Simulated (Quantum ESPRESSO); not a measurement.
# Sm2O3: cost and accuracy of the k mesh, part 2 of 2

Wanted: the cheapest choice of the k mesh that holds the magnetic results of Sm2O3.

Quantum ESPRESSO 7.5; PBE with U = 7.5 eV on Sm f (atomic projectors); plane waves with SSSP 1.3 efficiency PBE potentials, no spin-orbit coupling (settings of the first rung).

So far, largest spin moment in the atom's sphere (μB): step 2 (rung 1, start ferro ++) 5.05; step 3 (rung 1, start antiferro +-) 5.14; step 4 (rung 2, start ferro ++) 5.02; step 5 (rung 2, start antiferro +-) 5.01.

## 6. Rung 3, start ferro ++

File pw.in:

```
&CONTROL
  calculation = 'scf'
  prefix = 'pwscf'
  outdir = './tmp'
  pseudo_dir = './pseudo'
  disk_io = 'nowf'
/
&SYSTEM
  ibrav = 0
  nat = 5
  ntyp = 2
  ecutwfc = 55
  ecutrho = 440
  nbnd = 39
  occupations = 'smearing'
  smearing = 'fd'
  degauss = 0.00367493
  nspin = 2
  starting_magnetization(1) = 0.3125
  starting_magnetization(2) = 0
/
&ELECTRONS
  conv_thr = 1d-08
  electron_maxstep = 150
  mixing_beta = 0.3
/
ATOMIC_SPECIES
Sm    150.3600 Sm.paw.z_16.atompaw.wentzcovitch.v1.2.upf
O      15.9990 O.pbe-n-kjpaw_psl.0.1.UPF
CELL_PARAMETERS bohr
   7.1407506932    0.0000000000    0.0000000000
  -3.5703753466    6.1840715025    0.0000000000
   0.0000000000    0.0000000000   11.2293412255
ATOMIC_POSITIONS crystal
Sm      0.6666666700    0.3333333300    0.7515948500
Sm      0.3333333300    0.6666666700    0.2484051500
O       0.6666666700    0.3333333300    0.3545858900
O       0.3333333300    0.6666666700    0.6454141100
O       0.0000000000    0.0000000000    0.0000000000
K_POINTS automatic
4 4 4 0 0 0
HUBBARD {atomic}
U Sm-4f 7.5000
```

Command:

```console
$ OMP_NUM_THREADS=1 mpirun -n 4 pw.x -nk 4 -in pw.in > pw.out
```

The program printed:

```text
     [... lines left out ...]
Program PWSCF v.7.5 starts
     [... lines left out ...]
     number of atoms/cell      =            5
     [... lines left out ...]
     number of electrons       =        50.00
     number of Kohn-Sham states=           39
     kinetic-energy cutoff     =      55.0000  Ry
     charge density cutoff     =     440.0000  Ry
     scf convergence threshold =      1.0E-08
     [... lines left out ...]
     12 Sym. Ops., with inversion, found
     [... lines left out ...]
     number of k points=    13  Fermi-Dirac smearing, width (Ry)=  0.0037
     [... lines left out ...]
     iteration # 37     ecut=    55.00 Ry     beta= 0.30
     [... lines left out ...]
     Magnetic moment per site  (integrated on atomic sphere of radius R)
     atom   1 (R=0.248)  charge= 11.5570  magn=  5.0230
     atom   2 (R=0.248)  charge= 11.5570  magn=  5.0230
     atom   3 (R=0.248)  charge=  6.1082  magn= -0.1680
     atom   4 (R=0.248)  charge=  6.1082  magn= -0.1680
     atom   5 (R=0.248)  charge=  5.9316  magn= -0.2135
     [... lines left out ...]
     Tr[ns(  1)] (up, down, total) =   5.28167  0.05760  5.33927
     [... lines left out ...]
     Tr[ns(  2)] (up, down, total) =   5.28167  0.05760  5.33927
     [... lines left out ...]
     the Fermi energy is    11.5517 ev
!    total energy              =   -1333.94990019 Ry
     [... lines left out ...]
     estimated scf accuracy    <          2.4E-09 Ry
     smearing contrib. (-TS)   =      -0.00397633 Ry
     [... lines left out ...]
     total magnetization       =    10.00 Bohr mag/cell
     absolute magnetization    =    11.12 Bohr mag/cell
     convergence has been achieved in  37 iterations
```

Run time: 2.4 min. Hardware: 4 MPI ranks of AMD EPYC 7R13 (Zen 3), shared host; peak memory 1.2 GiB.

Read from the output:

| Property | Result |
| --- | --- |
| magnetization | 10 μB |
| final state | ferromagnetic |
| largest moment | 5.023 μB |

## 7. Rung 3, start antiferro +-

File pw.in:

```
&CONTROL
  calculation = 'scf'
  prefix = 'pwscf'
  outdir = './tmp'
  pseudo_dir = './pseudo'
  disk_io = 'nowf'
/
&SYSTEM
  ibrav = 0
  nat = 5
  ntyp = 3
  ecutwfc = 55
  ecutrho = 440
  nbnd = 34
  occupations = 'smearing'
  smearing = 'fd'
  degauss = 0.00367493
  nspin = 2
  starting_magnetization(1) = 0.3125
  starting_magnetization(2) = -0.3125
  starting_magnetization(3) = 0
/
&ELECTRONS
  conv_thr = 1d-08
  electron_maxstep = 150
  mixing_beta = 0.3
/
ATOMIC_SPECIES
Sm1   150.3600 Sm.paw.z_16.atompaw.wentzcovitch.v1.2.upf
Sm2   150.3600 Sm.paw.z_16.atompaw.wentzcovitch.v1.2.upf
O      15.9990 O.pbe-n-kjpaw_psl.0.1.UPF
CELL_PARAMETERS bohr
   7.1407506932    0.0000000000    0.0000000000
  -3.5703753466    6.1840715025    0.0000000000
   0.0000000000    0.0000000000   11.2293412255
ATOMIC_POSITIONS crystal
Sm1     0.6666666700    0.3333333300    0.7515948500
Sm2     0.3333333300    0.6666666700    0.2484051500
O       0.6666666700    0.3333333300    0.3545858900
O       0.3333333300    0.6666666700    0.6454141100
O       0.0000000000    0.0000000000    0.0000000000
K_POINTS automatic
4 4 4 0 0 0
HUBBARD {atomic}
U Sm1-4f 7.5000
U Sm2-4f 7.5000
```

The program printed:

```text
     [... lines left out ...]
Program PWSCF v.7.5 starts
     [... lines left out ...]
     number of atoms/cell      =            5
     [... lines left out ...]
     number of electrons       =        50.00
     number of Kohn-Sham states=           34
     kinetic-energy cutoff     =      55.0000  Ry
     charge density cutoff     =     440.0000  Ry
     scf convergence threshold =      1.0E-08
     [... lines left out ...]
      6 Sym. Ops. (no inversion) found
     [... lines left out ...]
     number of k points=    13  Fermi-Dirac smearing, width (Ry)=  0.0037
     [... lines left out ...]
     iteration # 73     ecut=    55.00 Ry     beta= 0.30
     [... lines left out ...]
     Magnetic moment per site  (integrated on atomic sphere of radius R)
     atom   1 (R=0.248)  charge= 11.6076  magn=  5.1274
     atom   2 (R=0.248)  charge= 11.4727  magn= -4.8460
     atom   3 (R=0.248)  charge=  6.1308  magn= -0.0168
     atom   4 (R=0.248)  charge=  6.0957  magn= -0.1933
     atom   5 (R=0.248)  charge=  5.9379  magn= -0.1381
     [... lines left out ...]
     Tr[ns(  1)] (up, down, total) =   5.42084  0.05334  5.47418
     [... lines left out ...]
     Tr[ns(  2)] (up, down, total) =   0.06728  5.02836  5.09565
     [... lines left out ...]
     the Fermi energy is    11.5098 ev
!    total energy              =   -1334.02568884 Ry
     [... lines left out ...]
     estimated scf accuracy    <          6.2E-09 Ry
     smearing contrib. (-TS)   =      -0.00270999 Ry
     [... lines left out ...]
     total magnetization       =     0.00 Bohr mag/cell
     absolute magnetization    =    10.82 Bohr mag/cell
     convergence has been achieved in  73 iterations
```

Wall time 5.3 min (4 MPI ranks); peak memory 1.2 GiB; 21 min of CPU time.

Numbers from this step:

```
magnetization  : 0 μB
final state    : antiferromagnetic
largest moment : 5.127 μB
```

## 8. Rung 4, start ferro ++

File pw.in:

```
&CONTROL
  calculation = 'scf'
  prefix = 'pwscf'
  outdir = './tmp'
  pseudo_dir = './pseudo'
  disk_io = 'nowf'
/
&SYSTEM
  ibrav = 0
  nat = 5
  ntyp = 2
  ecutwfc = 55
  ecutrho = 440
  nbnd = 39
  occupations = 'smearing'
  smearing = 'fd'
  degauss = 0.00367493
  nspin = 2
  starting_magnetization(1) = 0.3125
  starting_magnetization(2) = 0
/
&ELECTRONS
  conv_thr = 1d-08
  electron_maxstep = 150
  mixing_beta = 0.3
/
ATOMIC_SPECIES
Sm    150.3600 Sm.paw.z_16.atompaw.wentzcovitch.v1.2.upf
O      15.9990 O.pbe-n-kjpaw_psl.0.1.UPF
CELL_PARAMETERS bohr
   7.1407506932    0.0000000000    0.0000000000
  -3.5703753466    6.1840715025    0.0000000000
   0.0000000000    0.0000000000   11.2293412255
ATOMIC_POSITIONS crystal
Sm      0.6666666700    0.3333333300    0.7515948500
Sm      0.3333333300    0.6666666700    0.2484051500
O       0.6666666700    0.3333333300    0.3545858900
O       0.3333333300    0.6666666700    0.6454141100
O       0.0000000000    0.0000000000    0.0000000000
K_POINTS automatic
6 6 6 0 0 0
HUBBARD {atomic}
U Sm-4f 7.5000
```

The program printed:

```text
     [... lines left out ...]
Program PWSCF v.7.5 starts
     [... lines left out ...]
     number of atoms/cell      =            5
     [... lines left out ...]
     number of electrons       =        50.00
     number of Kohn-Sham states=           39
     kinetic-energy cutoff     =      55.0000  Ry
     charge density cutoff     =     440.0000  Ry
     scf convergence threshold =      1.0E-08
     [... lines left out ...]
     12 Sym. Ops., with inversion, found
     [... lines left out ...]
     number of k points=    34  Fermi-Dirac smearing, width (Ry)=  0.0037
     [... lines left out ...]
     iteration # 38     ecut=    55.00 Ry     beta= 0.30
     [... lines left out ...]
     Magnetic moment per site  (integrated on atomic sphere of radius R)
     atom   1 (R=0.248)  charge= 11.5565  magn=  5.0221
     atom   2 (R=0.248)  charge= 11.5565  magn=  5.0221
     atom   3 (R=0.248)  charge=  6.1083  magn= -0.1676
     atom   4 (R=0.248)  charge=  6.1083  magn= -0.1676
     atom   5 (R=0.248)  charge=  5.9319  magn= -0.2121
     [... lines left out ...]
     Tr[ns(  1)] (up, down, total) =   5.28076  0.05764  5.33840
     [... lines left out ...]
     Tr[ns(  2)] (up, down, total) =   5.28076  0.05764  5.33840
     [... lines left out ...]
     the Fermi energy is    11.5465 ev
!    total energy              =   -1333.94997207 Ry
     [... lines left out ...]
     estimated scf accuracy    <          4.9E-09 Ry
     smearing contrib. (-TS)   =      -0.00389342 Ry
     [... lines left out ...]
     total magnetization       =    10.00 Bohr mag/cell
     absolute magnetization    =    11.12 Bohr mag/cell
     convergence has been achieved in  38 iterations
```

Run time: 3.3 min. Hardware: 4 MPI ranks; peak memory 1.3 GiB; 13 min of CPU time.

Numbers from this step:

* magnetization: 10 μB
* final state: ferromagnetic
* largest moment: 5.022 μB

## 9. Rung 4, start antiferro +-

File pw.in:

```
&CONTROL
  calculation = 'scf'
  prefix = 'pwscf'
  outdir = './tmp'
  pseudo_dir = './pseudo'
  disk_io = 'nowf'
/
&SYSTEM
  ibrav = 0
  nat = 5
  ntyp = 3
  ecutwfc = 55
  ecutrho = 440
  nbnd = 34
  occupations = 'smearing'
  smearing = 'fd'
  degauss = 0.00367493
  nspin = 2
  starting_magnetization(1) = 0.3125
  starting_magnetization(2) = -0.3125
  starting_magnetization(3) = 0
/
&ELECTRONS
  conv_thr = 1d-08
  electron_maxstep = 150
  mixing_beta = 0.3
/
ATOMIC_SPECIES
Sm1   150.3600 Sm.paw.z_16.atompaw.wentzcovitch.v1.2.upf
Sm2   150.3600 Sm.paw.z_16.atompaw.wentzcovitch.v1.2.upf
O      15.9990 O.pbe-n-kjpaw_psl.0.1.UPF
CELL_PARAMETERS bohr
   7.1407506932    0.0000000000    0.0000000000
  -3.5703753466    6.1840715025    0.0000000000
   0.0000000000    0.0000000000   11.2293412255
ATOMIC_POSITIONS crystal
Sm1     0.6666666700    0.3333333300    0.7515948500
Sm2     0.3333333300    0.6666666700    0.2484051500
O       0.6666666700    0.3333333300    0.3545858900
O       0.3333333300    0.6666666700    0.6454141100
O       0.0000000000    0.0000000000    0.0000000000
K_POINTS automatic
6 6 6 0 0 0
HUBBARD {atomic}
U Sm1-4f 7.5000
U Sm2-4f 7.5000
```

The program printed:

```text
     [... lines left out ...]
Program PWSCF v.7.5 starts
     [... lines left out ...]
     number of atoms/cell      =            5
     [... lines left out ...]
     number of electrons       =        50.00
     number of Kohn-Sham states=           34
     kinetic-energy cutoff     =      55.0000  Ry
     charge density cutoff     =     440.0000  Ry
     scf convergence threshold =      1.0E-08
     [... lines left out ...]
      6 Sym. Ops. (no inversion) found
     [... lines left out ...]
     number of k points=    34  Fermi-Dirac smearing, width (Ry)=  0.0037
     [... lines left out ...]
     iteration # 93     ecut=    55.00 Ry     beta= 0.30
     [... lines left out ...]
     Magnetic moment per site  (integrated on atomic sphere of radius R)
     atom   1 (R=0.248)  charge= 11.5501  magn=  5.0081
     atom   2 (R=0.248)  charge= 11.4729  magn= -4.8462
     atom   3 (R=0.248)  charge=  6.1330  magn= -0.0085
     atom   4 (R=0.248)  charge=  6.1230  magn= -0.0982
     atom   5 (R=0.248)  charge=  5.9499  magn= -0.0855
     [... lines left out ...]
     Tr[ns(  1)] (up, down, total) =   5.25738  0.05899  5.31637
     [... lines left out ...]
     Tr[ns(  2)] (up, down, total) =   0.06783  5.02828  5.09611
     [... lines left out ...]
     the Fermi energy is    11.6953 ev
!    total energy              =   -1334.04517527 Ry
     [... lines left out ...]
     estimated scf accuracy    <          8.8E-09 Ry
     smearing contrib. (-TS)   =      -0.00349038 Ry
     [... lines left out ...]
     total magnetization       =     0.00 Bohr mag/cell
     absolute magnetization    =    10.51 Bohr mag/cell
     convergence has been achieved in  93 iterations
```

It took 8.5 min on 4 MPI ranks; peak memory 1.3 GiB; 34 min of CPU time.

This step gave:

| Quantity | Value |
| --- | --- |
| magnetization | 0 μB |
| final state | antiferromagnetic |
| largest moment | 5.008 μB |

## 10. Rung 5, start ferro ++

File pw.in:

```
&CONTROL
  calculation = 'scf'
  prefix = 'pwscf'
  outdir = './tmp'
  pseudo_dir = './pseudo'
  disk_io = 'nowf'
/
&SYSTEM
  ibrav = 0
  nat = 5
  ntyp = 2
  ecutwfc = 55
  ecutrho = 440
  nbnd = 39
  occupations = 'smearing'
  smearing = 'fd'
  degauss = 0.00367493
  nspin = 2
  starting_magnetization(1) = 0.3125
  starting_magnetization(2) = 0
/
&ELECTRONS
  conv_thr = 1d-08
  electron_maxstep = 150
  mixing_beta = 0.3
/
ATOMIC_SPECIES
Sm    150.3600 Sm.paw.z_16.atompaw.wentzcovitch.v1.2.upf
O      15.9990 O.pbe-n-kjpaw_psl.0.1.UPF
CELL_PARAMETERS bohr
   7.1407506932    0.0000000000    0.0000000000
  -3.5703753466    6.1840715025    0.0000000000
   0.0000000000    0.0000000000   11.2293412255
ATOMIC_POSITIONS crystal
Sm      0.6666666700    0.3333333300    0.7515948500
Sm      0.3333333300    0.6666666700    0.2484051500
O       0.6666666700    0.3333333300    0.3545858900
O       0.3333333300    0.6666666700    0.6454141100
O       0.0000000000    0.0000000000    0.0000000000
K_POINTS automatic
8 8 8 0 0 0
HUBBARD {atomic}
U Sm-4f 7.5000
```

The program printed:

```text
     [... lines left out ...]
Program PWSCF v.7.5 starts
     [... lines left out ...]
     number of atoms/cell      =            5
     [... lines left out ...]
     number of electrons       =        50.00
     number of Kohn-Sham states=           39
     kinetic-energy cutoff     =      55.0000  Ry
     charge density cutoff     =     440.0000  Ry
     scf convergence threshold =      1.0E-08
     [... lines left out ...]
     12 Sym. Ops., with inversion, found
     [... lines left out ...]
     number of k points=    65  Fermi-Dirac smearing, width (Ry)=  0.0037
     [... lines left out ...]
     iteration # 33     ecut=    55.00 Ry     beta= 0.30
     [... lines left out ...]
     Magnetic moment per site  (integrated on atomic sphere of radius R)
     atom   1 (R=0.248)  charge= 11.5566  magn=  5.0222
     atom   2 (R=0.248)  charge= 11.5566  magn=  5.0222
     atom   3 (R=0.248)  charge=  6.1082  magn= -0.1677
     atom   4 (R=0.248)  charge=  6.1082  magn= -0.1677
     atom   5 (R=0.248)  charge=  5.9318  magn= -0.2122
     [... lines left out ...]
     Tr[ns(  1)] (up, down, total) =   5.28087  0.05764  5.33851
     [... lines left out ...]
     Tr[ns(  2)] (up, down, total) =   5.28087  0.05764  5.33851
     [... lines left out ...]
     the Fermi energy is    11.5466 ev
!    total energy              =   -1333.94998296 Ry
     [... lines left out ...]
     estimated scf accuracy    <          1.6E-09 Ry
     smearing contrib. (-TS)   =      -0.00388286 Ry
     [... lines left out ...]
     total magnetization       =    10.00 Bohr mag/cell
     absolute magnetization    =    11.12 Bohr mag/cell
     convergence has been achieved in  33 iterations
```

Wall time 4.1 min (4 MPI ranks); peak memory 1.5 GiB; 16 min of CPU time.

Numbers from this step:

- magnetization: 10 μB
- final state: ferromagnetic
- largest moment: 5.022 μB

## 11. Rung 5, start antiferro +-

File pw.in:

```
&CONTROL
  calculation = 'scf'
  prefix = 'pwscf'
  outdir = './tmp'
  pseudo_dir = './pseudo'
  disk_io = 'nowf'
/
&SYSTEM
  ibrav = 0
  nat = 5
  ntyp = 3
  ecutwfc = 55
  ecutrho = 440
  nbnd = 34
  occupations = 'smearing'
  smearing = 'fd'
  degauss = 0.00367493
  nspin = 2
  starting_magnetization(1) = 0.3125
  starting_magnetization(2) = -0.3125
  starting_magnetization(3) = 0
/
&ELECTRONS
  conv_thr = 1d-08
  electron_maxstep = 150
  mixing_beta = 0.3
/
ATOMIC_SPECIES
Sm1   150.3600 Sm.paw.z_16.atompaw.wentzcovitch.v1.2.upf
Sm2   150.3600 Sm.paw.z_16.atompaw.wentzcovitch.v1.2.upf
O      15.9990 O.pbe-n-kjpaw_psl.0.1.UPF
CELL_PARAMETERS bohr
   7.1407506932    0.0000000000    0.0000000000
  -3.5703753466    6.1840715025    0.0000000000
   0.0000000000    0.0000000000   11.2293412255
ATOMIC_POSITIONS crystal
Sm1     0.6666666700    0.3333333300    0.7515948500
Sm2     0.3333333300    0.6666666700    0.2484051500
O       0.6666666700    0.3333333300    0.3545858900
O       0.3333333300    0.6666666700    0.6454141100
O       0.0000000000    0.0000000000    0.0000000000
K_POINTS automatic
8 8 8 0 0 0
HUBBARD {atomic}
U Sm1-4f 7.5000
U Sm2-4f 7.5000
```

The program printed:

```text
     [... lines left out ...]
Program PWSCF v.7.5 starts
     [... lines left out ...]
     number of atoms/cell      =            5
     [... lines left out ...]
     number of electrons       =        50.00
     number of Kohn-Sham states=           34
     kinetic-energy cutoff     =      55.0000  Ry
     charge density cutoff     =     440.0000  Ry
     scf convergence threshold =      1.0E-08
     [... lines left out ...]
      6 Sym. Ops. (no inversion) found
     [... lines left out ...]
     number of k points=    65  Fermi-Dirac smearing, width (Ry)=  0.0037
     [... lines left out ...]
     iteration # 63     ecut=    55.00 Ry     beta= 0.30
     [... lines left out ...]
     Magnetic moment per site  (integrated on atomic sphere of radius R)
     atom   1 (R=0.248)  charge= 11.5501  magn=  5.0082
     atom   2 (R=0.248)  charge= 11.4729  magn= -4.8461
     atom   3 (R=0.248)  charge=  6.1330  magn= -0.0084
     atom   4 (R=0.248)  charge=  6.1230  magn= -0.0983
     atom   5 (R=0.248)  charge=  5.9499  magn= -0.0855
     [... lines left out ...]
     Tr[ns(  1)] (up, down, total) =   5.25752  0.05898  5.31650
     [... lines left out ...]
     Tr[ns(  2)] (up, down, total) =   0.06783  5.02827  5.09610
     [... lines left out ...]
     the Fermi energy is    11.6957 ev
!    total energy              =   -1334.04518190 Ry
     [... lines left out ...]
     estimated scf accuracy    <          7.6E-09 Ry
     smearing contrib. (-TS)   =      -0.00347031 Ry
     [... lines left out ...]
     total magnetization       =     0.00 Bohr mag/cell
     absolute magnetization    =    10.51 Bohr mag/cell
     convergence has been achieved in  63 iterations
```

Wall time 7.7 min (4 MPI ranks); peak memory 1.5 GiB; 31 min of CPU time.

Numbers from this step:

```yaml
magnetization: 0 μB
final_state: antiferromagnetic
largest_moment: 5.008 μB
```

## 12. The rungs together

Ladder, by row:

```tsv
rung	mesh	state from the first start	state from the second start	second less first (meV a seeded atom)	moment, first (μB)	moment, second (μB)	CPU time (s)
1	2x2x1	ferromagnetic	antiferromagnetic	176.1	5.052	5.138	1773
2	4x4x2	ferromagnetic	antiferromagnetic	-650.1	5.022	5.009	1533
3	4x4x4	ferromagnetic	antiferromagnetic	-515.6	5.023	5.127	1855
4	6x6x6	ferromagnetic	antiferromagnetic	-647.7	5.022	5.008	2830
5	8x8x8	ferromagnetic	antiferromagnetic	-647.6	5.022	5.008	2813
```

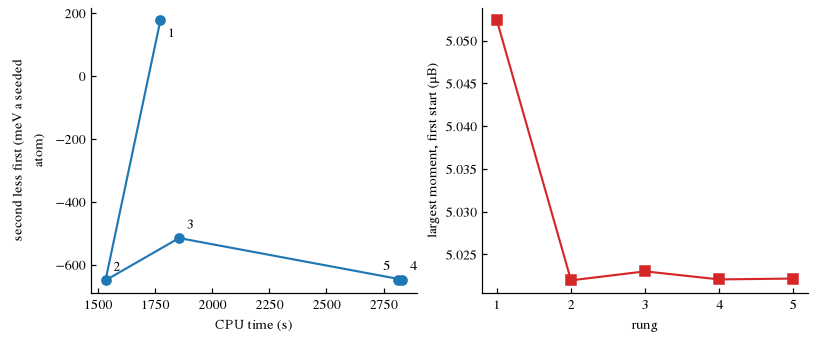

Result against cost, rungs numbered as in the table, and the moment by rung.

## 13. What came out

```
range of the largest moment, first start : 5.02 to 5.05 μB; second start 5.01 to 5.14 μB
range of CPU time                        : 26 min to 47 min
range of the energy difference           : -650 to 176 meV a seeded atom
```

Under a U these runs seem to end in unlike orbital states: the fillings of their corrected shells differ, or their energies lie too far apart for exchange alone. The differences are then no exchange energies, and the ranking says little of the magnetic order. Seeding all runs from one set of occupation matrices is the usual remedy. Open 4f shells have many stationary orbital fillings, so the state need not be the lowest, and spin-only moments miss the orbital part. Degenerate orbitals of a corrected shell are partly filled. Whether a state of lower symmetry lies under this one was not tested; under a U it often does.

[Logs and program files are shortened in this print: banners, set-up blocks, solver, clock and traceback lines can be left out without a mark of their own.]

[Logs are printed without paths, hosts, clocks, repeated set-up lines and the standing remarks that a program may print on its own settings, such as how far it seeks lower states.]

[Hosts, paths, dates, database ids (printed as entryN), source tags and the programs' standing remarks are cut or masked in the printed files.]

[Where a cell is said to come from a database of computed structures, the database is the Materials Project.]
